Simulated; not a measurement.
```yaml
crystal:
  lattice:
    - [0.00000, 5.32414, 0.01404]
    - [9.24763, 0.00000, 0.00000]
    - [0.00000, -0.01273, -4.80458]
  atoms:
    - { symbol: Ta, position: [0.33099, 0.16584, 0.74452] }
    - { symbol: Ta, position: [0.83099, 0.66584, 0.74452] }
    - { symbol: W, position: [0.33260, 0.50000, 0.75520] }
    - { symbol: W, position: [0.83260, 0.00000, 0.75520] }
    - { symbol: Ta, position: [0.33099, 0.83416, 0.74452] }
    - { symbol: Ta, position: [0.83099, 0.33416, 0.74452] }
    - { symbol: Ta, position: [0.16901, 0.33416, 0.25548] }
    - { symbol: Ta, position: [0.66901, 0.83416, 0.25548] }
    - { symbol: Ta, position: [0.16901, 0.66584, 0.25548] }
    - { symbol: Ta, position: [0.66901, 0.16584, 0.25548] }
    - { symbol: W, position: [0.16740, 0.00000, 0.24480] }
    - { symbol: W, position: [0.66740, 0.50000, 0.24480] }
    - { symbol: C, position: [0.00000, 0.83307, 0.00000] }
    - { symbol: C, position: [0.50000, 0.33307, 0.00000] }
    - { symbol: C, position: [0.00000, 0.16693, 0.00000] }
    - { symbol: C, position: [0.50000, 0.66693, 0.00000] }
    - { symbol: C, position: [0.00000, 0.50000, 0.00000] }
    - { symbol: C, position: [0.50000, 0.00000, 0.00000] }
```

Space group C2/m.

The calculation used DFT PBEsol, scalar-relativistic, plane waves, PAW.

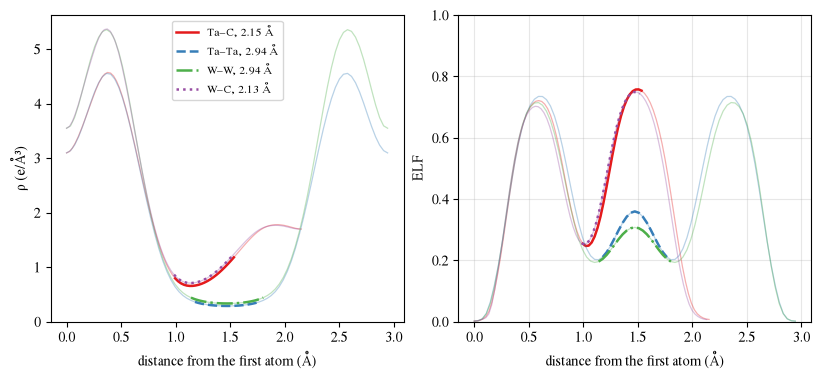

Ta4W2C3. Valence electron density and electron localisation function along straight lines between neighbouring atoms. Thin, pale parts lie inside the atomic spheres.

The density is the valence pseudo-density of a PAW calculation; it isn't the true density close to the nuclei.

What can be read from the curves?

Answer. Ta–C (2.15 Å): ρ is about 0.68 e/Å³ halfway; the ELF peaks at about 0.75 in the valence shell of C, 0.6 Å from its nucleus, and is about 0.25 at the midpoint.
Ta–Ta (2.94 Å): ρ is about 0.29 e/Å³ halfway; the ELF is about 0.35 at the midpoint.
W–W (2.94 Å): ρ is about 0.33 e/Å³ halfway; the ELF is about 0.30 at the midpoint.
W–C (2.13 Å): ρ is about 0.74 e/Å³ halfway; the ELF peaks at about 0.75 in the valence shell of C, 0.7 Å from its nucleus, and is about 0.25 at the midpoint.

Timing: the PBEsol cell relaxation behind this (9 atoms in its input) took 8 min (wall time) on 2 threads of Arm Neoverse V2, with a peak memory of 1.6 GiB. The command was `dft run input.yaml --threads 2 --pin off --max-ram 5120MiB --backend cpu --events-out ev --progress --plain --runs-dir out`. The host was shared, so the time is rough. The program was a development build.
